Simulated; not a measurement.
## Collinear magnetic orders of CrB2

Wanted: the moments of CrB2 and the energy of each order that was tried.

Main program and level: unnamed code; PBE; plane-wave spin-polarised DFT, collinear, default PAW files, self-consistent single point.

### 1. Starting point

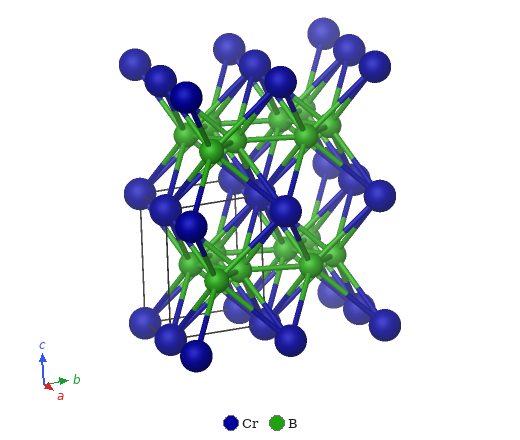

The cell as given, slightly off an axis (chromium blue, boron green). 2×2×2 cells are drawn. Some periodic images of atoms are drawn too.

Coordinates:

```cif
data_structure
_symmetry_space_group_name_H-M 'P 1'
_symmetry_Int_Tables_number 1
_cell_length_a 2.9700
_cell_length_b 2.9700
_cell_length_c 3.0700
_cell_angle_alpha 90.000
_cell_angle_beta 90.000
_cell_angle_gamma 120.000
_cell_volume 23.45
loop_
_atom_site_label
_atom_site_type_symbol
_atom_site_fract_x
_atom_site_fract_y
_atom_site_fract_z
_atom_site_occupancy
Cr1 Cr 0.00000 0.00000 0.00000 1
B2 B 0.33333 0.66667 0.50000 1
B3 B 0.66667 0.33333 0.50000 1
```

### 2. Start 1: ferro +

The first start has every moment pointing the same way.

input.yaml

```yaml
crystal:
  lattice:
    - [2.97, 0.0, 0.0]
    - [-1.485, 2.5720954492, 0.0]
    - [0.0, 0.0, 3.07]
  atoms:
    - { symbol: Cr, position: [0.0, 0.0, 0.0], spin: 2.5 }
    - { symbol: B, position: [0.3333333333, 0.6666666667, 0.5] }
    - { symbol: B, position: [0.6666666667, 0.3333333333, 0.5] }
magnetization:
  spin_polarized: true
kpoints:
  mp_grid: { grid: [14, 14, 12] }
hamiltonian:
  xc: pbe
scf:
  occupations: { method: fermi_dirac, width: 0.05 }
  lower_state_search: "off"
checkpoint:
  write: ground.run
  compress: false
  write_wavefunctions: false
  write_every: 100000
```

Started as:

```bash
$ dft run input.yaml --threads 2 --pin off --max-ram 5120MiB --backend cpu --events-out ev --progress --plain --runs-dir out
```

Numbers of over 12 decimals in the logs are rounded to 6 here.

Log:

```text
Engine: dft, aarch64-unknown-linux-gnu
Pseudopotentials: kind: paw
Pseudopotential: Cr, paw, valence charge 14, recommended cutoff 420 eV (normal), Cr.paw
Pseudopotential: B, paw, valence charge 3, recommended cutoff 420 eV (normal), B.paw
Functional definition: PBE
  parameter kappa = 0.804
  parameter beta = 0.066725
  exchange = pbe_x(kappa = kappa, mu = beta*pi^2/3)
  correlation = pbe_c(beta = beta)
Crystal: 3 atoms, lattice volume = 23.452 Å³
Basis set: ecut = 420 eV, 443 PW (Γ)
Bands: 16, of which v1, the nominal top of the filled ones, is band 10 counted from 1 (9 counted from 0)
Symmetry: 24 space group operations
Space group: P6/mmm (ITA 191), of the structure as read, at distance tolerance 2.9e-5 Å
Magnetic group: BNS 191.233 (UNI 1463), of the structure as read, at distance tolerance 2.9e-5 Å
k-points: 168 of 2352
Non-local potential: Cr, projectors of the file, l = 0: 3, l = 1: 2, l = 2: 3, l = 3: 1
Non-local potential: B, projectors of the file, l = 0: 2, l = 1: 2, l = 2: 1
PAW form: soft (Blöchl's): semilocal exchange-correlation on the pseudo side does not see the compensation charge
PAW one-centre angular grid: Cr, 590 points (default); XC on 64 Gauss nodes
PAW one-centre angular grid: B, 110 points (default); XC on 64 Gauss nodes
Initial density: superposition of atomic densities (chi_scale 0.1, normalization cell)
Starting moments: Σ|m| = 2.5 μB on 1 of 3 sites
Initial wavefunctions: pseudopotential atomic-orbital guess
Functional: x = pbe(κ = 0.804, μ = 0.219515), c = pbe(β = 0.066725)
SCF iter   1: F=—  HF=-3696.415260 eV  |F-HF|=—  |Δ(HF+E_count)|=         —  Δρ=2.75e-1 (↑2.75e-1 ↓8.44e-2)  dr2=3.44e1  dr2_m=2.93e0  M=0.948 μB ∫|m|=1.018 μB  β_m=0.30  ethr=3.10e-3  ⟨swp⟩=4.1  Hψ=23146  notcnv=0
preconditioner: auto → none  [metal: Δε(μ)=0.006 eV  Ē_g=11.414 eV  σ=0.050 eV  W_gap=0.03  n_scr=8 (ndim 8)  ℏωp=26.6 eV  f_vac=0.000  D(μ)=1.52/eV (n_scr^D=20)  sad-step TF]
SCF iter   2: F=—  HF=-3691.189805 eV  |F-HF|=—  |Δ(HF+E_count)|=    5.23e0  Δρ=6.81e-2 (↑6.81e-2 ↓4.31e-2)  dr2=3.03e0  dr2_m=2.73e-1  M=1.539 μB ∫|m|=1.608 μB  β_m=0.30  ethr=3.10e-3  ⟨swp⟩=3.0  Hψ=14744  notcnv=0  defer=212
SCF iter   3: F=—  HF=-3690.589419 eV  |F-HF|=—  |Δ(HF+E_count)|=   6.00e-1  Δρ=3.33e-2 (↑1.82e-2 ↓3.33e-2)  dr2=1.74e-1  dr2_m=6.36e-2  M=1.607 μB ∫|m|=1.745 μB  β_m=1.00  ethr=3.10e-3  ⟨swp⟩=2.1  Hψ=9784  notcnv=0  defer=213
SCF iter   4: F=—  HF=-3690.563759 eV  |F-HF|=—  |Δ(HF+E_count)|=   2.57e-2  Δρ=9.88e-3 (↑9.88e-3 ↓5.27e-3)  dr2=2.41e-2  dr2_m=7.13e-3  M=1.531 μB ∫|m|=1.692 μB  β_m=0.30  ethr=8.68e-4  ⟨swp⟩=2.1  Hψ=11560  notcnv=0  defer=225
SCF iter   5: F=—  HF=-3690.577230 eV  |F-HF|=—  |Δ(HF+E_count)|=   1.35e-2  Δρ=8.32e-3 (↑3.68e-3 ↓8.32e-3)  dr2=2.38e-2  dr2_m=2.95e-3  M=1.529 μB ∫|m|=1.696 μB  β_m=1.00  ethr=1.20e-4  ⟨swp⟩=2.2  Hψ=10210  notcnv=0  defer=226
SCF iter   6: F=—  HF=-3690.586276 eV  |F-HF|=—  |Δ(HF+E_count)|=   9.05e-3  Δρ=3.13e-3 (↑3.13e-3 ↓2.61e-3)  dr2=2.45e-4  dr2_m=1.69e-3  M=1.495 μB ∫|m|=1.653 μB  β_m=0.30  ethr=1.19e-4  ⟨swp⟩=2.5  Hψ=9482  notcnv=0  defer=237
SCF iter   7: F=—  HF=-3690.588303 eV  |F-HF|=—  |Δ(HF+E_count)|=   2.03e-3  Δρ=3.45e-3 (↑3.45e-3 ↓3.40e-3)  dr2=9.09e-5  dr2_m=2.47e-3  M=1.478 μB ∫|m|=1.631 μB  β_m=0.30  ethr=1.23e-6  ⟨swp⟩=2.2  Hψ=9477  notcnv=0  defer=232
Mixer restart at iter 7: flushing history
spin-set hold released at iteration 7 (site moments contracting): the magnetisation degrees of freedom join the quasi-Newton model from the next iteration; the mixer history was flushed
SCF iter   8: F=—  HF=-3690.589850 eV  |F-HF|=—  |Δ(HF+E_count)|=   1.55e-3  Δρ=3.99e-3 (↑3.31e-3 ↓3.99e-3)  dr2=1.89e-4  dr2_m=2.83e-3  M=1.463 μB ∫|m|=1.612 μB  β_m=0.46  ethr=4.54e-7  ⟨swp⟩=2.0  Hψ=8579  notcnv=0  defer=232
SCF iter   9: F=—  HF=-3690.596679 eV  |F-HF|=—  |Δ(HF+E_count)|=   6.83e-3  Δρ=8.77e-3 (↑8.77e-3 ↓1.54e-3)  dr2=1.69e-2  dr2_m=5.09e-3  M=1.392 μB ∫|m|=1.518 μB  β_m=0.51  ethr=4.54e-7  ⟨swp⟩=2.7  Hψ=10801  notcnv=0  defer=232
SCF iter  10: F=—  HF=-3690.596557 eV  |F-HF|=—  |Δ(HF+E_count)|=   1.22e-4  Δρ=4.86e-3 (↑2.23e-3 ↓4.86e-3)  dr2=2.38e-3  dr2_m=2.59e-3  M=1.340 μB ∫|m|=1.456 μB  β_m=0.41  ethr=4.54e-7  ⟨swp⟩=2.9  Hψ=11602  notcnv=0  defer=229
SCF iter  11: F=—  HF=-3690.597316 eV  |F-HF|=—  |Δ(HF+E_count)|=   7.59e-4  Δρ=1.58e-3 (↑1.35e-3 ↓1.58e-3)  dr2=2.87e-5  dr2_m=4.55e-4  M=1.275 μB ∫|m|=1.374 μB  β_m=0.71  ethr=4.54e-7  ⟨swp⟩=2.1  Hψ=9322  notcnv=0  defer=228
SCF iter  12: F=—  HF=-3690.597693 eV  |F-HF|=—  |Δ(HF+E_count)|=   3.77e-4  Δρ=3.62e-4 (↑3.62e-4 ↓3.33e-4)  dr2=2.30e-6  dr2_m=2.47e-5  M=1.232 μB ∫|m|=1.320 μB  β_m=0.85  ethr=1.44e-7  ⟨swp⟩=2.3  Hψ=9078  notcnv=0  defer=231
SCF iter  13: F=—  HF=-3690.597727 eV  |F-HF|=—  |Δ(HF+E_count)|=   3.37e-5  Δρ=7.61e-5 (↑7.38e-5 ↓7.61e-5)  dr2=1.36e-6  dr2_m=4.89e-7  M=1.217 μB ∫|m|=1.301 μB  β_m=0.78  ethr=1.15e-8  ⟨swp⟩=2.4  Hψ=8993  notcnv=0  defer=232
iter 14 did not close the SCF: its close was put off for a magnetic moment that had not settled (scf_convergence_deferred on its scf_iter line)
SCF iter  14: F=-3690.597727 eV  HF=-3690.597727 eV  |F-HF|=3.16e-8  |Δ(HF+E_count)|=   7.74e-8  Δρ=1.87e-5 (↑1.54e-5 ↓1.87e-5)  dr2=1.84e-8  dr2_m=5.91e-8  M=1.216 μB ∫|m|=1.300 μB  β_m=0.84  ethr=5.00e-10  ⟨swp⟩=1.3  Hψ=15148  notcnv=0
SCF iter  15: F=-3690.597727 eV  HF=-3690.597727 eV  |F-HF|=1.62e-9  |Δ(HF+E_count)|=   9.52e-8  Δρ=6.24e-6 (↑3.55e-6 ↓6.24e-6)  dr2=5.01e-9  dr2_m=3.97e-9  M=1.217 μB ∫|m|=1.301 μB  ethr=9.18e-11  ⟨swp⟩=1.0  Hψ=15336  notcnv=0
SCF 1 converged in 15 iterations: F = -3690.597727 eV  dr2 = 5.01e-9
  greatest PAW one-centre occupation: 1.000 electrons in one spin orbital (limit 2), on the Cr atom at site 0 (counted from 0), in its partial waves of l = 0
SCF converged after 15 iterations
Magnetization: 1.2167 μB (10.6084 up, 9.3916 down)
Absolute magnetization: 1.3007 μB (∫|ρ↑−ρ↓|, with the PAW one-centre terms)
Spin contamination: 0.0162 ħ² per cell (⟨S²⟩ above its minimum at these occupations)
Per-site moments (μB) at R_I (Å): [(1.149974, 0.949335), (-0.011682, 0.707326), (-0.011682, 0.707326)]
Free energy (F): -3690.597727 eV
Harris-Foulkes:  -3690.597727 eV  (|F-HF|=1.62e-9)
Internal energy: -3690.580271 eV  (E = F + TS)
E sigma→0 (E₀):  -3690.588999 eV
Entropy (-TS):   -0.017455 eV (-5.818 meV/atom)
Fermi energy:    16.470519 eV
--- Per-component energies (eV) ---
  E_band       = -138.859610
  E_kinetic    = 445.350430
  E_local      = -1464.099452  (includes V_loc(G=0)·N_el)
  E_nonlocal   = 102.124693
  E_hartree    = 640.378039
  E_xc         = -205.740594
  E_vxc        = -256.880404  (∫ρ·V_xc dr)
  E_paw        = -1353.240061  (= ΣΔE_a)
  E_vpaw       = -246.113354  (= ΣTr[D̂ρ^β])
  E_aug_tail   = 0.000403  (compensation charges beyond the density's cutoff)
  E_ewald      = -1855.353730
  E_smearing   = -0.017455  (= −TS)
  E_closure    = 0.000000  (closes the sum)
  Σ components = -3690.597727   (vs F -3690.597727, Δ=0.00e0)
```

The job ended after 5.1 s (2 threads of Arm Neoverse V2, shared host; peak memory 0.35 GiB).

In the SCF lines HF is the Harris–Foulkes energy and dr2 the Hartree energy of the density residual, in eV; the loop may stop once dr2 is under the threshold and the program's other checks hold. Hψ counts applications of the Hamiltonian.

Site moment by atom:

```csv
atom,site moment (μB)
Cr1,1.15
B2,-0.01
B3,-0.01
```

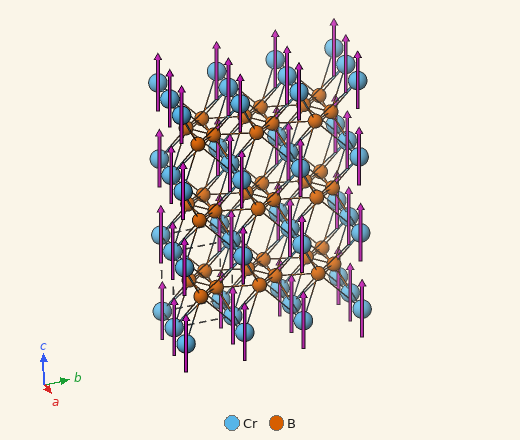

Site moment as arrows, the longest 1.15 μB. Up and down stand for the sign. Arrows give size and sign along the axis of quantisation, drawn up and down the page. 2×3×3 cells are drawn. Some periodic images of atoms are drawn too.

The run ends ferromagnetic, with moments up to 1.15 μB.

### 3. Start 2: antiferro q=(0,1/2,0) +−

Wavevectors q are in fractions of the reciprocal vectors of the first cell as typed.

Opposed moments come next; the k mesh has the same density, so that energies compare.

The cell is doubled to 6 atoms to hold this order.

input.yaml, the sections that differ from step 2:

```yaml
crystal:
  lattice:
    - [2.97, 0.0, 0.0]
    - [-2.97, 5.1441908984, 0.0]
    - [0.0, 0.0, 3.07]
  atoms:
    - { symbol: Cr, position: [0.0, 0.0, 0.0], spin: 2.5 }
    - { symbol: Cr, position: [0.0, 0.5, 0.0], spin: -2.5 }
    - { symbol: B, position: [0.3333333333, 0.3333333334, 0.5] }
    - { symbol: B, position: [0.3333333333, 0.8333333333, 0.5] }
    - { symbol: B, position: [0.6666666667, 0.1666666666, 0.5] }
    - { symbol: B, position: [0.6666666667, 0.6666666666, 0.5] }
kpoints:
  mp_grid: { grid: [14, 7, 12] }
output:
  write_density: true
  write_potential: true
  elf: true
  volumetric_format: npy
# magnetization, hamiltonian, scf, checkpoint: as in step 2
```

Log:

```text
[...]
Crystal: 6 atoms, lattice volume = 46.904 Å³
Basis set: ecut = 420 eV, 895 PW (Γ)
Bands: 29, of which v1, the nominal top of the filled ones, is band 20 counted from 1 (19 counted from 0)
Symmetry: 8 space group operations
[...]
k-points: 224 of 1176
[...]
Starting moments: Σ|m| = 5 μB on 2 of 6 sites
Starting magnetic order: antiferromagnet; a translation exchanges its spin sublattices: spin-degenerate at every k-point
[...]
WARN: the translation (0, 0.5, 0) carries every atom to within crystal.symmetry.tolerance of an atom of its element with the starting moment reversed, but both spin channels are solved: site 2 translated lies 7.07e-11 (fractional; 2.57e-10 Å) from site 3 (counted from 0 in this solve's list of atoms, which can differ from the deck's where the deck declares a space group, asks for a supercell or sets defects), and one [...]
SCF iter   1: F=—  HF=-7392.928083 eV  |F-HF|=—  |Δ(HF+E_count)|=         —  Δρ=2.00e-1 (↑2.00e-1 ↓2.00e-1)  dr2=6.84e1  dr2_m=5.42e0  M=0.000 μB ∫|m|=2.207 μB  β_m=0.30  ethr=3.10e-3  ⟨swp⟩=6.0  Hψ=50996  notcnv=0  defer=63
[...]
spin=Collinear: Kerker preconditioning applied to the charge; magnetization (m = ρ↑ − ρ↓) channel mixes plain (no charge-response kernel on spin).
SCF iter   2: F=—  HF=-7382.487000 eV  |F-HF|=—  |Δ(HF+E_count)|=    1.04e1  Δρ=5.69e-2 (↑5.69e-2 ↓5.69e-2)  dr2=6.23e0  dr2_m=5.26e-1  M=0.000 μB ∫|m|=3.384 μB  β_m=0.30  ethr=3.10e-3  ⟨swp⟩=3.6  Hψ=33483  notcnv=0  defer=706
[...]
SCF iter  16: F=-7381.282952 eV  HF=-7381.282952 eV  |F-HF|=5.95e-8  |Δ(HF+E_count)|=   4.27e-9  Δρ=5.54e-6 (↑5.54e-6 ↓4.00e-6)  dr2=6.09e-8  dr2_m=3.86e-10  M=-0.000 μB ∫|m|=2.893 μB  ethr=8.70e-11  ⟨swp⟩=1.0  Hψ=33746  notcnv=0
SCF 1 converged in 16 iterations: F = -7381.282952 eV  dr2 = 6.09e-8
[...]
SCF converged after 16 iterations
an eigenvalue changed by more than its tolerance at an iteration that met the thresholds in force, so the SCF went on 1 time: the last check found none over its tolerance
Magnetization: -0.0001 μB (19.9999 up, 20.0001 down)
Absolute magnetization: 2.8945 μB (∫|ρ↑−ρ↓|, with the PAW one-centre terms)
[...]
Per-site moments (μB) at R_I (Å): [(1.247094, 0.949335), (-1.247218, 0.949335), (0.00667096, 0.707326), (-0.00666839, 0.707326), (-0.00666839, 0.707326), (0.00667096, 0.707326)]
Free energy (F): -7381.282952 eV
[...]
Internal energy: -7381.257130 eV  (E = F + TS)
E sigma→0 (E₀):  -7381.270041 eV
Entropy (-TS):   -0.025822 eV (-4.304 meV/atom)
Fermi energy:    16.533934 eV
[...]
--- Band table (eV; the first three rows and the last of 448) ---
  k-point 0 ↑: bands = [... 16 lower, 13.7128, 13.7538, 15.8520, 16.4588, 16.7632, 16.9185, 17.6372, 18.9335, ... 5 higher]
  k-point 1 ↑: bands = [... 16 lower, 13.2925, 14.4998, 15.9481, 16.2939, 16.7367, 16.9192, 17.5493, 18.7737, ... 5 higher]
  k-point 2 ↑: bands = [... 16 lower, 13.3316, 15.0900, 15.8381, 15.9027, 16.9116, 17.0528, 17.3705, 18.3416, ... 5 higher]
  k-point 223 ↓: bands = [... 16 lower, 12.3516, 12.9052, 16.1188, 16.9416, 17.9116, 18.1395, 18.2384, 18.8188, ... 5 higher]
```

The job ended after 30 s (2 threads; peak memory 0.65 GiB; 59 s of CPU time).

Site moment by atom:

```csv
atom,site moment (μB)
Cr1,1.25
Cr2,-1.25
B3,0.01
B4,-0.01
B5,-0.01
B6,0.01
```

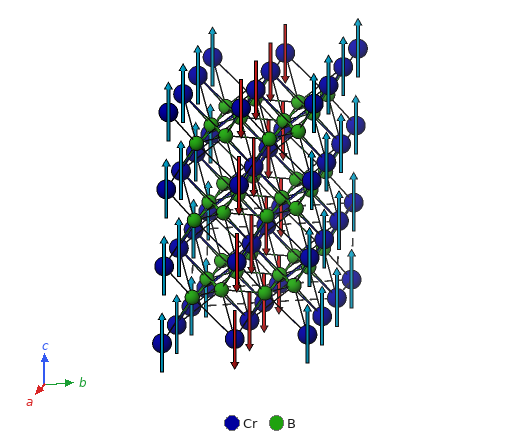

Site moment as arrows, the longest 1.25 μB. Up and down stand for the sign. Arrows give size and sign along the axis of quantisation, drawn up and down the page. The two directions have two colours. 3×1×3 cells are drawn. Some periodic images of atoms are drawn too.

The run ends antiferromagnetic, with moments up to 1.25 μB, 14.6 meV an atom below the first run in free energy.

(Continued in part 2 of 2.)

[Logs and program files are shortened in this print: banners, set-up blocks, solver, clock and traceback lines can be left out without a mark of their own.]

[Logs are printed without paths, hosts, clocks, repeated set-up lines and the standing remarks that a program may print on its own settings, such as how far it seeks lower states.]

[Hosts, paths, dates, database ids (printed as entryN), source tags and the programs' standing remarks are cut or masked in the printed files.]

[Where a cell is said to come from a database of computed structures, the database is the Materials Project.]
